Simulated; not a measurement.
## Single-point calculation, with input and output: CH₃B₂Si

System: CH₃B₂Si, multiplicity 2.
Method: UKS r2SCAN-D4/def2-TZVPP.

The geometry comes from this level: PBE0-D4/def2-TZVP.

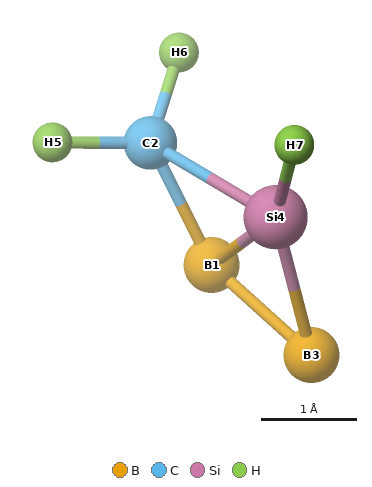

Figure 1. The input geometry (ball-and-stick view, seen at a tilt; atoms are numbered from 1 in the order of the input). Bond lengths as drawn: B–B 1.55 Å, B–C 1.51 Å, B–Si 1.87 to 1.94 Å, C–H 1.09 Å, C–Si 2.00 Å and H–Si 1.48 Å.

**Input**
```yaml
crystal:
  periodic: [false, false, false]
  atoms:
    - {symbol: B, position_ang: [0.155880, 0.424369, 1.174045]}
    - {symbol: C, position_ang: [-0.349121, 0.831050, -0.188020]}
    - {symbol: B, position_ang: [0.775074, -0.889900, 1.726369]}
    - {symbol: Si, position_ang: [0.353880, -1.043846, -0.085457]}
    - {symbol: H, position_ang: [0.236002, 1.502770, -0.814134]}
    - {symbol: H, position_ang: [-1.418482, 0.906226, -0.378829]}
    - {symbol: H, position_ang: [0.302006, -1.819518, -1.345681]}
basis:
  gaussian: {orbitals: def2-TZVPP}
magnetization: {spin_polarized: true, initial_magnetization: 1}
hamiltonian: {xc: r2scan, dispersion: d4}
```

Hardware: 2 threads of Arm Neoverse V2, 23 GiB of memory available, shared host.

Run as:
```bash
dft run in.yaml --threads 2 --pin off --events-out ev --progress --plain --max-ram 4352MiB
```

**The program's output**
```
Functional definition: r2SCAN
  name "r2SCAN"
  cite "Furness, Kaplan, Ning, Perdew & Sun, J. Phys. Chem. Lett. 11, 8208 (2020) doi:10.1021/acs.jpclett.0c02405"
  cite "Furness, Kaplan, Ning, Perdew & Sun, J. Phys. Chem. Lett. 11, 9248 (2020) doi:10.1021/acs.jpclett.0c03077"
  parent r2scan
  parameter k0 = 0.174
  parameter k1 = 0.065
  parameter a1 = 4.9479
  exchange = r2scan_x(k0 = k0, k1 = k1, a1 = a1)
  correlation = r2scan_c
983 factors; their error is unknown
mean field evaluation 1: about -10298.1047 eV, gradient 4.6e1 eV
mean field evaluation 2: about -10259.8926 eV, gradient 8.5e1 eV
mean field evaluation 4: about -10308.7536 eV, gradient 1.4e1 eV
mean field evaluation 8: about -10310.2035 eV, gradient 1.3e-1 eV
mean field evaluation 16: about -10310.1811 eV, gradient 5.9e-3 eV
mean field -10310.18106280 eV, -378.8921655662 hartree, gradient 7.0e-5 eV, S^2 0.774333; 2 other end points of the search recorded, 0 dependent functions left out
reference -10310.18107864 eV, -378.8921661481 hartree; 17, 16 occupied and 160, 161 virtual orbitals, 983 factors
Total energy: -10310.21437926 eV, -378.8933899236 hartree
```

**Results in brief**

- outcome: converged
- total energy: −10310.2144 eV
- mean-field energy: −10310.1811 eV
- dispersion energy: −0.0333 eV
- ⟨S²⟩: 0.774
- SCF solution under orbital rotations: stable
- wall time: 9.5 s (CPU time 18 s)
- peak memory: 0.26 GiB
